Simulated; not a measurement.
# How the valence spectrum of 1T-CdCl₂ monolayer compressed by 3 % changes with photon energy

1T-CdCl₂ monolayer compressed by 3 %, with a = 3.735 Å in the plane. A PBEsol calculation by the program (a plane-wave cutoff of 420 eV and 12 × 12 × 1 k-points). Each shell's density of states is weighted with its atomic cross section and its angular factor (linearly polarised light, analyser at 0°) and broadened (Gaussian of 0.2 eV, Lorentzian of 0.1 eV growing by 0.05 eV per eV of depth). Atoms further below the surface count less.

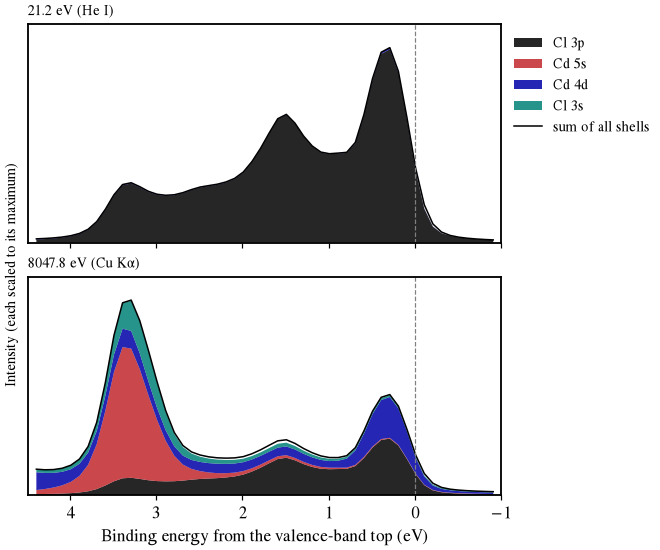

At 21.2 eV the plotted intensity is Cl 3p alone. At 8047.8 eV the plotted intensity is a mix of Cl 3p (33 %), Cd 5s (32 %) and Cd 4d (22 %). The share of Cd 5s grows the most on going to the higher photon energy. Between 21.2 and 8047.8 eV the cross section per electron falls by a factor of 2.0 × 10⁶ for Cl 3p and of 600 for Cd 5s. Other strong lines lie outside the plot: Cd 4d at 6.2 eV (with 8047.8 eV photons) and Cl 3s at 13.3 eV (with 8047.8 eV photons). Measured levels of such inner shells lie deeper. Spin–orbit coupling, left out here, splits the Cd 4d line. With the lifetime broadening chosen here, their tails reach into the plot and count in the shares.

Kohn–Sham levels stand in for ionisation energies here, which is an approximation.

Run time: 9.4 s on 4 threads of Intel Xeon at 2.50GHz (Skylake/Cascade Lake), shared host (SCF, states at listed k-points and DOS, PBEsol, CdCl2, 3 atoms, k-mesh 12×12×1, cutoff 420 eV).
